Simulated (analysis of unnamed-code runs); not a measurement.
# Configuration-coordinate diagram: Zn_Li in Li₂ZnCl₄

Zn on a Li site (Zn_Li) in Li₂ZnCl₄ (Fd3̄m), in a supercell of 56 atoms, PBEsol. The upper curve is the defect before it captures an electron that waits at the conduction-band edge, the lower one after the capture. Points are runs on the straight line between the two relaxed structures, lines harmonic fits.

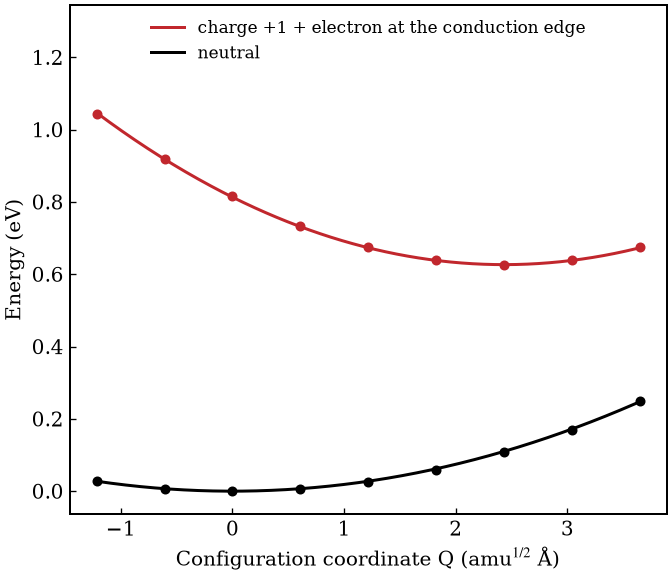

The two minima lie 2.43 amu¹ᐟ² Å apart, and the upper one is 0.63 eV higher. That 0.63 eV is the energy set free when the electron is captured; PBEsol makes gaps too small as a rule, so the true one is probably larger. The fitted curves don't cross, so no thermal barrier can be read off; the rate hangs on how far the vibrational states of the two overlap. The curvatures amount to vibrations of 12 meV below and 16 meV above; with the relaxation energies of 0.11 and 0.19 eV this gives Huang–Rhys factors of 8.6 and 11.6. Whether Li₂ZnCl₄ takes this structure at room conditions isn't tested here. One effective coordinate stands for all vibrations here.

Unless a measurement is named, the values are calculated.

Measured cost of this study's runs, whether or not they are used above, all on 4 threads of Arm Neoverse V2, shared host:

| run | level | formula | atoms | charge | k-mesh | cutoff | runs | wall time |
| --- | --- | --- | --- | --- | --- | --- | --- | --- |
| relaxation of atoms | PBEsol, spin-polarised | Li15Zn9Cl32 | 56 | 0 | 1×1×1 | 420 eV | 1 | 47 s |
| relaxation of atoms | PBEsol | Li15Zn9Cl32 | 56 | +1 | 1×1×1 | 420 eV | 1 | 19 s |
| write-host-input (post-processing) | PBEsol | Li2ZnCl4 | 14 | 0 | – | – | 2 | 0.36 to 0.43 s each |
| relaxation of atoms | PBEsol | Li2ZnCl4 | 56 | 0 | 1×1×1 | 420 eV | 1 | 12 s |
| SCF and fields at the nuclei, from a saved state | PBEsol, spin-polarised | Li15Zn9Cl32 | 56 | 0 | 1×1×1 | 420 eV | 1 | 14 s |
| SCF, from a saved state | PBEsol | Li15Zn9Cl32 | 56 | +1 | 1×1×1 | 420 eV | 10 | 3.6 to 8.2 s each |
| SCF, from a saved state | PBEsol, spin-polarised | Li15Zn9Cl32 | 56 | 0 | 1×1×1 | 420 eV | 10 | 6.6 to 21 s each |
| SCF | PBEsol | Li2ZnCl4 | 56 | 0 | 1×1×1 | 420 eV | 1 | 11 s |
| SCF and bands | PBEsol | Li2ZnCl4 | 14 | 0 | 5×5×5 | 420 eV | 1 | 11 s |
| place-levels (post-processing) | PBEsol | Li15Zn9Cl32 | 56 | 0 | – | – | 1 | 0.18 s |

Each time is that of one step. Some steps read the files of earlier runs, which need not all be listed here.
